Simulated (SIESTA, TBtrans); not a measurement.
# Green-function transport: H2 between adatoms on two Pt(111) faces, 3 x 3 cell (relaxed at zero bias, lead layers held), part 2 of 3

The experiment to be met: platinum break junctions in hydrogen at 4.2 K show a sharp histogram peak just below 1 G0, assigned to one H2 molecule in the contact (Measurement of the conductance of a hydrogen molecule (2002), arXiv cond-mat/0208407). Which level of theory is enough for the transmission of H2 between adatoms on two Pt(111) faces, 3 x 3 cell (relaxed at zero bias, lead layers held)? The current runs along the third cell vector; the first and last atoms are layers of the leads.

SIESTA 5.4.2 and TBtrans 5.4.2; PBE, numerical atomic orbitals (SZP), PseudoDojo norm-conserving files converted to PSML; other levels are named step by step (the session's first sound run).

So far. Step 2 (Relaxation with the leads held): The path lists 3 of the run's 4 geometries; the energy of the last one is missing from the table. From the first geometry to the last the energy changes by -0.310 eV. Step 3 (One principal layer of the lead): SIESTA lists orbital radii in bohr. The longest on the lead's atoms, 6.39 bohr, is 3.38 Å, so two such orbitals overlap up to 6.77 Å; the nearest atoms of layers two apart are 9.31 Å apart.

## 4. Self-consistent junction, 0 V, case PBE, SZP, periodic

This step: PBE, numerical atomic orbitals (SZP), PseudoDojo norm-conserving files converted to PSML; periodic run of the junction (SIESTA 5.4.2).

System of this step: H2 between adatoms on two Pt(111) faces, 3 x 3 cell as built, then relaxed. The cell holds 76 atoms: 74 Pt and 2 H. Its edges and angles: a = 8.422 Å, b = 8.422 Å, c = 24.570 Å, α = 90.0°, β = 90.0°, γ = 60.0°. Regions: left electrode layer, 27 atoms (27 Pt); scattering region, 22 atoms (20 Pt and 2 H); right electrode layer, 27 atoms (27 Pt). The structure's axis is c.

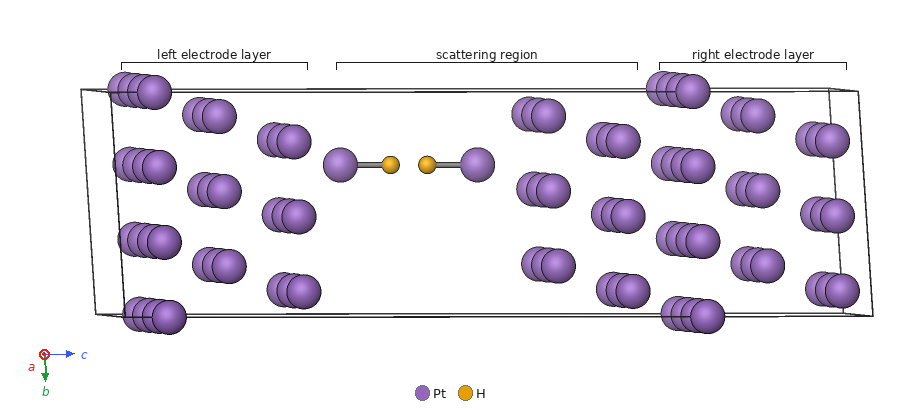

The cell of this step (platinum purple, hydrogen orange). Some periodic images of atoms are drawn too.

The junction runs as a periodic cell, and its Hamiltonian is saved for the transmission.

Input file DEV.fdf:

```
SystemLabel DEV
NumberOfAtoms 76
NumberOfSpecies 2
%block ChemicalSpeciesLabel
  1 78 Pt
  2 1 H
%endblock ChemicalSpeciesLabel
LatticeConstant 1.0 Ang
%block LatticeVectors
  8.421642 0.000000 0.000000
  4.210821 7.293356 0.000000
  0.000000 0.000000 24.570309
%endblock LatticeVectors
AtomicCoordinatesFormat Ang
%block AtomicCoordinatesAndAtomicSpecies
  0.000000 0.000000 1.146040 1
  1.403607 2.431119 1.146040 1
  2.807214 4.862237 1.146040 1
  2.807214 0.000000 1.146040 1
  4.210821 2.431119 1.146040 1
  5.614428 4.862237 1.146040 1
  5.614428 0.000000 1.146040 1
  7.018035 2.431119 1.146040 1
  8.421642 4.862237 1.146040 1
  1.403607 0.810373 3.438121 1
  2.807214 3.241491 3.438121 1
  4.210821 5.672610 3.438121 1
  4.210821 0.810373 3.438121 1
  5.614428 3.241491 3.438121 1
  7.018035 5.672610 3.438121 1
  7.018035 0.810373 3.438121 1
  8.421642 3.241491 3.438121 1
  9.825249 5.672610 3.438121 1
  2.807214 1.620746 5.730201 1
  4.210821 4.051864 5.730201 1
  5.614428 6.482983 5.730201 1
  5.614428 1.620746 5.730201 1
  7.018035 4.051864 5.730201 1
  8.421642 6.482983 5.730201 1
  8.421642 1.620746 5.730201 1
  9.825249 4.051864 5.730201 1
  11.228856 6.482983 5.730201 1
  4.210790 2.431101 7.740353 1
  4.210829 2.431124 9.390926 2
  4.210814 2.431115 10.595938 2
  4.210852 2.431137 12.247177 1
  1.403607 0.810373 14.255946 1
  2.807214 3.241491 14.255946 1
  4.210821 5.672610 14.255946 1
  4.210821 0.810373 14.255946 1
  5.614428 3.241491 14.255946 1
  7.018035 5.672610 14.255946 1
  7.018035 0.810373 14.255946 1
  8.421642 3.241491 14.255946 1
  9.825249 5.672610 14.255946 1
  2.807214 1.620746 16.548027 1
  4.210821 4.051864 16.548027 1
  5.614428 6.482983 16.548027 1
  5.614428 1.620746 16.548027 1
  7.018035 4.051864 16.548027 1
  8.421642 6.482983 16.548027 1
  8.421642 1.620746 16.548027 1
  9.825249 4.051864 16.548027 1
  11.228856 6.482983 16.548027 1
  0.000000 0.000000 18.840108 1
  1.403607 2.431119 18.840108 1
  2.807214 4.862237 18.840108 1
  2.807214 0.000000 18.840108 1
  4.210821 2.431119 18.840108 1
  5.614428 4.862237 18.840108 1
  5.614428 0.000000 18.840108 1
  7.018035 2.431119 18.840108 1
  8.421642 4.862237 18.840108 1
  1.403607 0.810373 21.132188 1
  2.807214 3.241491 21.132188 1
  4.210821 5.672610 21.132188 1
  4.210821 0.810373 21.132188 1
  5.614428 3.241491 21.132188 1
  7.018035 5.672610 21.132188 1
  7.018035 0.810373 21.132188 1
  8.421642 3.241491 21.132188 1
  9.825249 5.672610 21.132188 1
  2.807214 1.620746 23.424269 1
  4.210821 4.051864 23.424269 1
  5.614428 6.482983 23.424269 1
  5.614428 1.620746 23.424269 1
  7.018035 4.051864 23.424269 1
  8.421642 6.482983 23.424269 1
  8.421642 1.620746 23.424269 1
  9.825249 4.051864 23.424269 1
  11.228856 6.482983 23.424269 1
%endblock AtomicCoordinatesAndAtomicSpecies
XC.Functional GGA
XC.Authors PBE
PAO.BasisSize SZP
PAO.EnergyShift 0.01 Ry
PAO.SplitNorm 0.15
Mesh.Cutoff 250 Ry
ElectronicTemperature 300 K
Spin non-polarized
MaxSCFIterations 200
SCF.MustConverge true
SCF.DM.Tolerance 0.0001
SCF.H.Tolerance 0.001 eV
SCF.Mixer.Method Pulay
SCF.Mixer.Weight 0.05
SCF.Mixer.History 10
WriteMullikenPop 1
%block kgrid.MonkhorstPack
  3 0 0 0.0
  0 3 0 0.0
  0 0 1 0.0
%endblock kgrid.MonkhorstPack
%block TS.Elecs
  Left
  Right
%endblock TS.Elecs
%block TS.Elec.Left
  HS ELEC.TSHS
  chemical-potential Left
  semi-inf-direction -A3
  electrode-position 1
  bulk false
  Eta 0.0001 eV
  Out-of-core true
  tbt.Out-of-core false
%endblock TS.Elec.Left
%block TS.Elec.Right
  HS ELEC.TSHS
  chemical-potential Right
  semi-inf-direction +A3
  electrode-position end -1
  bulk false
  Eta 0.0001 eV
  Out-of-core true
  tbt.Out-of-core false
%endblock TS.Elec.Right
%block TS.ChemPots
  Left
  Right
%endblock TS.ChemPots
%block TS.ChemPot.Left
  mu V/2
  contour.eq
    begin
      C-Left
      T-Left
    end
%endblock TS.ChemPot.Left
%block TS.Contour.C-Left
  part circle
  from -120.0 eV + V/2 to -10 kT + V/2
  points 40
  method g-legendre
%endblock TS.Contour.C-Left
%block TS.Contour.T-Left
  part tail
  from prev to inf
  points 10
  method g-fermi
%endblock TS.Contour.T-Left
%block TS.ChemPot.Right
  mu -V/2
  contour.eq
    begin
      C-Right
      T-Right
    end
%endblock TS.ChemPot.Right
%block TS.Contour.C-Right
  part circle
  from -120.0 eV - V/2 to -10 kT - V/2
  points 40
  method g-legendre
%endblock TS.Contour.C-Right
%block TS.Contour.T-Right
  part tail
  from prev to inf
  points 10
  method g-fermi
%endblock TS.Contour.T-Right
TS.Elecs.Neglect.Principal true
TS.Contours.Eq.Pole 2.5 eV
%block TS.Contours.nEq
  neq
%endblock TS.Contours.nEq
%block TS.Contour.nEq.neq
  part line
  from -|V|/2 - 5 kT to |V|/2 + 5 kT
  delta 0.02 eV
  method mid-rule
%endblock TS.Contour.nEq.neq
SaveElectrostaticPotential true
DM.UseSaveDM true
SolutionMethod diagon
TS.HS.Save true
```

Launch:

```sh
OMP_NUM_THREADS=1 mpirun -n 4 siesta DEV.fdf > periodic.scf0.out
```

Log:

```text
[set-up: chosen lines alone; mixer, timer, moment and ruler lines and repeats of a warning are left out throughout]
                           *  WELCOME TO SIESTA  *
reinit: Reading from file DEV.fdf
reinit: System Label: DEV
Semicore shell(s) with  8 electrons included in the valence for Pt
# WARNING: This information might be incomplete!
siesta: System type = bulk
initatomlists: Number of atoms, orbitals, and projectors:     76   970  2378
redata: Spin configuration                          = none
redata: Mesh Cutoff                                 =   250.0000 Ry
redata: Max. number of SCF Iter                     =      200
Total number of electrons:  1334.000000
siesta: k-grid: Number of k-points = 5
Attempting to read DM from file... Failed...
InitMesh: MESH = 72 x 72 x 240 = 1244160
InitMesh: Mesh cutoff (required, used) =   250.000   263.696 Ry
[...]
iscf     Eharris(eV)        E_KS(eV)     FreeEng(eV)     dDmax    Ef(eV) dHmax(eV)
   scf:    1  -260916.810278  -262214.408888  -262214.703941  0.682306  0.357675 72.538197
   scf:    2  -236026.725193  -255149.836524  -255149.959001  1.438594 -0.097188241.642945
   scf:    3  -261997.467205  -262768.342482  -262768.634285  1.287725 -0.291040 22.003818
   scf:    4  -261613.981981  -262473.483966  -262473.759141  1.010164 -1.478417 78.289727
   scf:    5  -261538.095242  -262046.623795  -262046.799927  0.477571 -1.762735112.832548
   scf:    6  -262114.313398  -262080.718112  -262080.900249  0.022479 -1.762215111.187088
   scf:    7  -262429.610265  -262262.387880  -262262.605965  0.157821 -1.803381 98.354806
   scf:    8  -262669.911306  -262791.483341  -262791.803345  1.383562 -1.945570 29.548753
   scf:    9  -262891.304155  -262854.124093  -262854.443619  0.070914 -2.165797 13.985220
   scf:   10  -262857.429227  -262860.696024  -262861.038013  0.108813 -2.292486 11.327211
   scf:   11  -262299.894510  -262702.591780  -262702.936503  0.629869 -2.463483 54.046689
   scf:   12  -262864.047917  -262807.440134  -262807.798685  0.431327 -2.815445 38.085407
   scf:   13  -262787.915290  -262864.509527  -262864.904571  0.439588 -2.804874 12.290622
   scf:   14  -262859.730069  -262880.209598  -262880.586407  0.167508 -2.887554  6.774930
   scf:   15  -262885.466930  -262883.939023  -262884.320543  0.027363 -2.897061  3.424717
   scf:   16  -262884.476544  -262884.351869  -262884.738776  0.015527 -2.912893  3.104039
   scf:   17  -262884.932202  -262885.051471  -262885.439204  0.025147 -2.962174  1.137393
   scf:   18  -262884.929171  -262885.133266  -262885.519964  0.016526 -2.959658  0.728567
   scf:   19  -262885.180407  -262885.240613  -262885.630235  0.016613 -2.945363  0.303668
   scf:   20  -262885.266314  -262885.263762  -262885.653790  0.003751 -2.938258  0.257997
   scf:   21  -262885.269028  -262885.266945  -262885.657373  0.002731 -2.931583  0.187821
   scf:   22  -262885.268637  -262885.268515  -262885.659296  0.001808 -2.932377  0.087602
   scf:   23  -262885.269177  -262885.269121  -262885.660231  0.001620 -2.933354  0.053032
   scf:   24  -262885.269073  -262885.269181  -262885.660603  0.000741 -2.934779  0.054142
   scf:   25  -262885.269106  -262885.269189  -262885.661130  0.002271 -2.934216  0.028551
   scf:   26  -262885.268967  -262885.269083  -262885.661282  0.000677 -2.933717  0.017660
   scf:   27  -262885.268789  -262885.268943  -262885.661405  0.000509 -2.933226  0.013326
   scf:   28  -262885.268656  -262885.268802  -262885.661461  0.000198 -2.933043  0.012070
   scf:   29  -262885.268596  -262885.268704  -262885.661491  0.000102 -2.933004  0.010292
   scf:   30  -262885.268269  -262885.268491  -262885.661545  0.000205 -2.932730  0.004292
   scf:   31  -262885.268291  -262885.268391  -262885.661558  0.000081 -2.932612  0.002170
   scf:   32  -262885.268278  -262885.268335  -262885.661562  0.000055 -2.932547  0.001650
   scf:   33  -262885.268333  -262885.268334  -262885.661563  0.000019 -2.932632  0.001427
   scf:   34  -262885.268225  -262885.268280  -262885.661565  0.000078 -2.932695  0.000672
SCF Convergence by DM+H criterion
max |DM_out - DM_in|         :     0.0000783097
max |H_out - H_in|      (eV) :     0.0006721073
SCF cycle converged after 34 iterations
[...]
siesta: E_KS(eV) =          -262885.2683
[...]
Max    0.921119    constrained
[...]
siesta: Final energy (eV):
siesta:  Band Struct. =  -44237.799297
siesta:       Kinetic =   74784.711360
siesta:       Hartree =  324777.223154
siesta:         Edftu =       0.000000
siesta:       Eso     =       0.000000
siesta:    Ext. field =       0.000000
siesta:         Exch. =  -44890.340275
siesta:         Corr. =   -2895.173424
siesta:     Bulk bias =       0.000000
siesta:   Exch.-corr. =  -47785.513699
siesta:  Ion-electron = -734339.048658
siesta:       Ion-ion =  119677.359562
siesta:       Ekinion =       0.000000
siesta: D3 dispersion =       0.000000
siesta:         Total = -262885.268280
siesta:         Fermi =      -2.932695
[...]
WARNING: BASIS_ENTHALPY and BASIS_HARRIS_ENTHALPY files are deprecated. They will be removed in future releases.
[...]
dhscf: Vacuum level (max, mean) =    2.342059    2.306451 eV
[...]
Job completed
Job completed
```

Wall time 4.7 min (4 MPI ranks of Arm Neoverse V2, shared host); peak memory 1.2 GiB.

Numbers from this step:

- free energy: -262885.6616 eV
- Fermi energy: -2.933 eV
- orbitals: 970

This run is periodic; the leads' self-energies come in only at the next step. The largest force on an atom between the electrode layers is 0.93 eV/Å; atoms there that the relaxation held count too.

## 5. Transmission at zero bias, case PBE, SZP, periodic

This step: PBE, numerical atomic orbitals (SZP), PseudoDojo norm-conserving files converted to PSML; Hamiltonian of the periodic cell between leads' self-energies (TBtrans 5.4.2).

With the Hamiltonian fixed, the transmission follows on an energy grid along the real axis; no further self-consistency is needed.

Input file TBT.fdf:

```
TS.Voltage 0 eV
TBT.HS DEV.TSHS
%block TBT.k
  4 0 0 0.0
  0 4 0 0.0
  0 0 1 0.0
%endblock TBT.k
%block TBT.Contour.line
  from -0.62 eV to 0.62 eV
  delta 0.04 eV
  method mid-rule
%endblock TBT.Contour.line
TBT.T.Bulk true
TBT.DOS.Gf true
TBT.T.Eig 5
TBT.Elecs.Eta 0.0001 eV
%include DEV.fdf
```

Launch:

```sh
OMP_NUM_THREADS=1 mpirun -n 4 tbtrans TBT.fdf > periodic.tbt0.out
```

Log:

```text
[set-up: chosen lines alone; mixer, timer, moment and ruler lines and repeats of a warning are left out throughout]
                           *  WELCOME TO TBtrans  *
reinit: Reading from file TBT.fdf
reinit: System Label: DEV
tbt: Number of transport k-points = 10
tbt: Electronic temperature (reference)             =  300.0000 K
tbt: No applied bias
tbt:           >> Electrodes <<
tbt: >> Left
tbt:   Chemical shift                               =    0.000000 eV
tbt:   Electronic temperature                       =  300.000000 K
tbt:   Electrode self-energy imaginary Eta          =  0.1000E-03 eV
tbt: >> Right
tbt:   Chemical shift                               =    0.000000 eV
tbt:   Electronic temperature                       =  300.000000 K
tbt:   Electrode self-energy imaginary Eta          =  0.1000E-03 eV
ts:              >> TBtrans contour <<
 Left principal cell is perfect!
 Right principal cell is perfect!
Region (22): [A]-device
  [ 28 -- 49 ]
  [ 1 -- 27 ]
  [ 28 -- 31 ]
  [ 50 -- 76 ]
  [ 31 -- 49 ]
Region (2): [TRI] device region
tbt: [memory] sum of electrode and sparse: 32.559 MB
tbt: Estimated file size of DEV.TBT.nc: 1.167 MB
[...]
Currents (ensure entire Fermi function window):
Left -> Right, V [V] / I [A]:  0.00000     V /  0.00000     A
Left -> Right, V [V] / P [W]:  0.00000     V /  0.00000     W
```

It took 5.4 min on 4 MPI ranks; peak memory 0.42 GiB.

This step gave:

| Quantity | Value |
| --- | --- |
| transmission at the Fermi level | 0.9002 |
| open channels of the lead | 16.23 |
| conductance | 0.8922 G₀ |

One spin. Table of transmission by energy, zero at the Fermi level:

| energy (eV) | transmission |
| --- | --- |
| -0.600 | 0.695 |
| -0.480 | 0.741 |
| -0.320 | 0.983 |
| -0.280 | 0.999 |
| -0.200 | 0.965 |
| -0.120 | 0.961 |
| -0.080 | 0.825 |
| 0.000 | 0.900 |
| 0.080 | 0.888 |
| 0.200 | 0.916 |
| 0.320 | 0.938 |
| 0.480 | 0.951 |
| 0.600 | 0.949 |

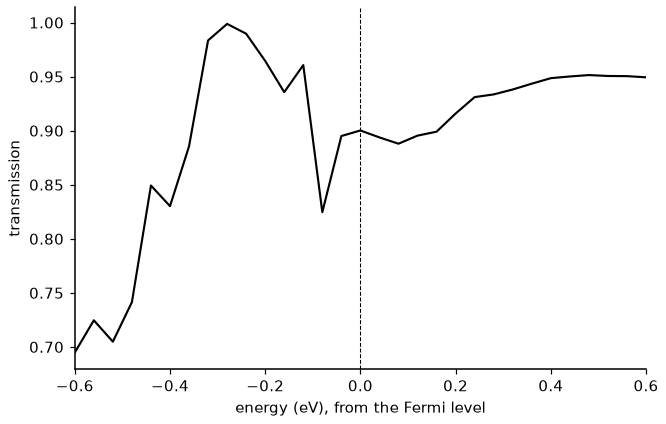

Transmission against energy.

At the mean Fermi level; k in fractions of b1, b2. Transmission by k:

| k1 | k2 | weight | t |
| --- | --- | --- | --- |
| -0.25 | -8.54e-18 | 0.125 | 0.8954 |
| 0 | 0 | 0.0625 | 0.4687 |
| 0.5 | 1.71e-17 | 0.0625 | 1.001 |
| -0.25 | 0.25 | 0.125 | 0.9264 |
| 0 | 0.25 | 0.125 | 0.8954 |
| 0.25 | 0.25 | 0.125 | 0.8953 |
| 0.5 | 0.25 | 0.125 | 0.9264 |
| -0.25 | 0.5 | 0.125 | 0.9264 |
| 0 | 0.5 | 0.0625 | 1.001 |
| 0.5 | 0.5 | 0.0625 | 1.001 |

One spin. The open channels of the lead by energy, zero at the Fermi level:

| energy (eV) | open channels of the lead |
| --- | --- |
| -0.600 | 14.6 |
| -0.520 | 13.9 |
| -0.440 | 16.9 |
| -0.400 | 16.1 |
| -0.320 | 17.2 |
| -0.240 | 17.6 |
| -0.160 | 18.7 |
| -0.120 | 18.7 |
| -0.040 | 16.6 |
| 0.000 | 16.2 |
| 0.040 | 13.2 |
| 0.120 | 11.8 |
| 0.160 | 11.1 |
| 0.240 | 9.18 |
| 0.320 | 7.31 |
| 0.400 | 8.05 |
| 0.440 | 6.18 |
| 0.520 | 7.67 |
| 0.600 | 6.93 |

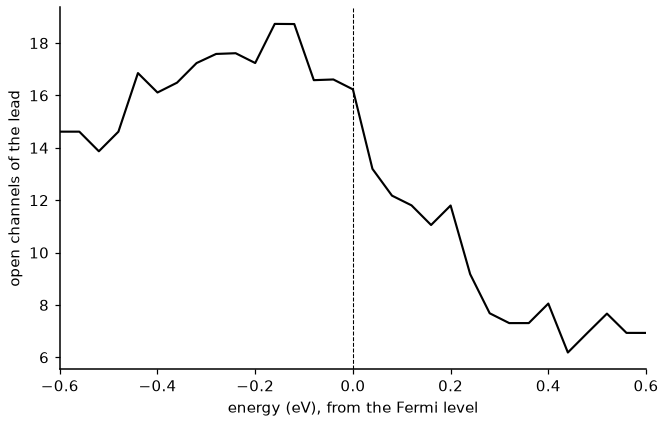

Open channels of the lead, plotted against energy.

The eigenchannel transmission by energy, zero at the Fermi level:

| energy (eV) | channel 1 | channel 2 | channel 3 |
| --- | --- | --- | --- |
| -0.600 | 0.667 | 0.0228 | 0.00538 |
| -0.480 | 0.723 | 0.0147 | 0.00407 |
| -0.320 | 0.970 | 0.00893 | 0.00422 |
| -0.200 | 0.953 | 0.00801 | 0.00365 |
| -0.080 | 0.812 | 0.00707 | 0.00559 |
| 0.000 | 0.878 | 0.0151 | 0.00754 |
| 0.080 | 0.865 | 0.0146 | 0.00802 |
| 0.200 | 0.893 | 0.0162 | 0.00669 |
| 0.320 | 0.930 | 0.00649 | 0.00171 |
| 0.480 | 0.949 | 0.00219 | 6.5e-4 |
| 0.600 | 0.948 | 0.00119 | 6.0e-4 |

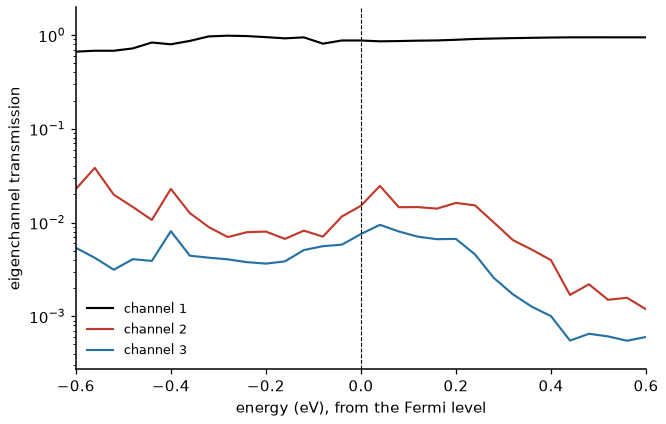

Eigenchannel transmission, plotted against energy.

The conductance is 0.892 G0. The largest eigenchannels at the Fermi level pass 0.88 and 0.015 (means over the transverse mesh). By hand: With G0 = 2e²/h = 77.48 µS, G = 0.892 × 77.48 µS = 69.1 µS, a resistance of 14.5 kΩ a cell.

## 6. Self-consistent junction, 0 V, case basis SZ

This step: PBE, numerical atomic orbitals (SZ), PseudoDojo norm-conserving files converted to PSML; periodic run of the junction (SIESTA 5.4.2).

Changed here: basis SZ. A smaller basis is cheaper as a rule and a larger one more complete; the conductance shows what that is worth. The electrode was run again at this level first.

DEV.fdf: that of step 4 with these lines changed.

```diff
@@ -94,3 +94,3 @@
 XC.Authors PBE
-PAO.BasisSize SZP
+PAO.BasisSize SZ
 PAO.EnergyShift 0.01 Ry
```

Launch:

```sh
OMP_NUM_THREADS=1 mpirun -n 4 siesta DEV.fdf > sz.scf0.out
```

Log:

```text
[...]
initatomlists: Number of atoms, orbitals, and projectors:     76   742  2378
siesta: k-grid: Number of k-points = 5
Attempting to read DM from file... Failed...
InitMesh: MESH = 72 x 72 x 240 = 1244160
[...]
iscf     Eharris(eV)        E_KS(eV)     FreeEng(eV)     dDmax    Ef(eV) dHmax(eV)
[...]
scf:   24  -262633.988063  -262633.988105  -262634.310228  0.000659 -0.429057  0.002744
   scf:   25  -262633.988085  -262633.988095  -262634.310229  0.000111 -0.429153  0.001068
   scf:   26  -262633.988095  -262633.988095  -262634.310229  0.000021 -0.429066  0.001191
   scf:   27  -262633.988083  -262633.988089  -262634.310230  0.000035 -0.429021  0.000803
[...]
SCF Convergence by DM+H criterion
max |DM_out - DM_in|         :     0.0000346644
max |H_out - H_in|      (eV) :     0.0008026462
SCF cycle converged after 27 iterations
siesta:         Total = -262633.988089
siesta:         Fermi =      -0.429021
dhscf: Vacuum level (max, mean) =    1.853796    1.620738 eV
Job completed
```

Wall time 96 s (4 MPI ranks); peak memory 0.99 GiB.

## 7. Transmission at zero bias, case basis SZ

This step: PBE, numerical atomic orbitals (SZ), PseudoDojo norm-conserving files converted to PSML; Hamiltonian of the periodic cell between leads' self-energies (TBtrans 5.4.2).

TBT.fdf is that of step 5.

Launch:

```sh
OMP_NUM_THREADS=1 mpirun -n 4 tbtrans TBT.fdf > sz.tbt0.out
```

Log:

```text
[set-up: chosen lines alone; mixer, timer, moment and ruler lines and repeats of a warning are left out throughout]
                           *  WELCOME TO TBtrans  *
reinit: Reading from file TBT.fdf
reinit: System Label: DEV
tbt: Number of transport k-points = 10
tbt: Electronic temperature (reference)             =  300.0000 K
tbt: No applied bias
tbt:           >> Electrodes <<
tbt: >> Left
tbt:   Chemical shift                               =    0.000000 eV
tbt:   Electronic temperature                       =  300.000000 K
[...]
tbt:   Electronic temperature                       =  300.000000 K
tbt:   Electrode self-energy imaginary Eta          =  0.1000E-03 eV
ts:              >> TBtrans contour <<
 Left principal cell is perfect!
 Right principal cell is perfect!
Region (22): [A]-device
  [ 28 -- 49 ]
  [ 1 -- 27 ]
  [ 28 -- 31 ]
  [ 50 -- 76 ]
  [ 31 -- 49 ]
Region (2): [TRI] device region
tbt: [memory] sum of electrode and sparse: 16.442 MB
tbt: Estimated file size of DEV.TBT.nc: 917.828 kB
[...]
Currents (ensure entire Fermi function window):
Left -> Right, V [V] / I [A]:  0.00000     V /  0.00000     A
Left -> Right, V [V] / P [W]:  0.00000     V /  0.00000     W
```

Elapsed: 2.6 min, on 4 MPI ranks; peak memory 0.3 GiB.

One spin. Transmission against energy, zero at the Fermi level:

| energy (eV) | transmission |
| --- | --- |
| -0.600 | 0.967 |
| -0.560 | 0.987 |
| -0.520 | 0.946 |
| -0.440 | 0.989 |
| -0.400 | 0.984 |
| -0.360 | 0.998 |
| -0.320 | 0.997 |
| -0.240 | 0.993 |
| -0.160 | 0.977 |
| -0.120 | 0.959 |
| -0.040 | 0.967 |
| 0.000 | 0.979 |
| 0.040 | 0.978 |
| 0.120 | 0.993 |
| 0.160 | 0.989 |
| 0.240 | 0.955 |
| 0.320 | 0.902 |
| 0.400 | 0.868 |
| 0.440 | 0.849 |
| 0.520 | 0.784 |
| 0.600 | 0.751 |

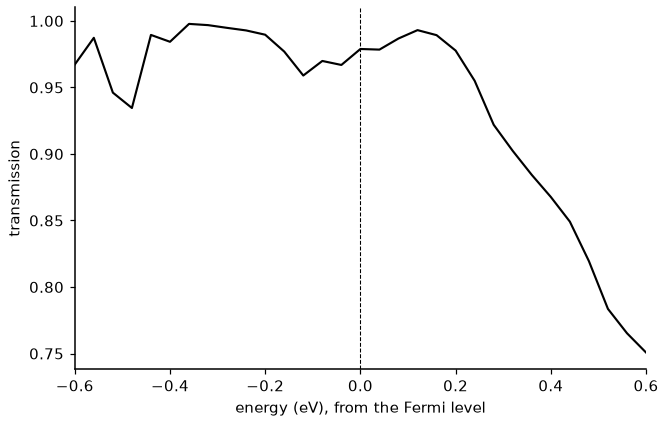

Transmission against energy.

The conductance is 0.976 G0, 9.4 % over that of the case PBE, SZP, periodic. At the Fermi level one eigenchannel carries it, with T = 0.98 (means over the transverse mesh).

[end of part 2 of 3]

[Logs are printed without paths, hosts, clocks, repeated set-up lines and the standing remarks that a program may print on its own settings, such as how far it seeks lower states.]

[Hosts, paths, dates, database ids (printed as entryN), source tags and the programs' standing remarks are cut or masked in the printed files.]

[The hand estimate by Mott's formula is printed only where it lies within 25 % of the full integral.]
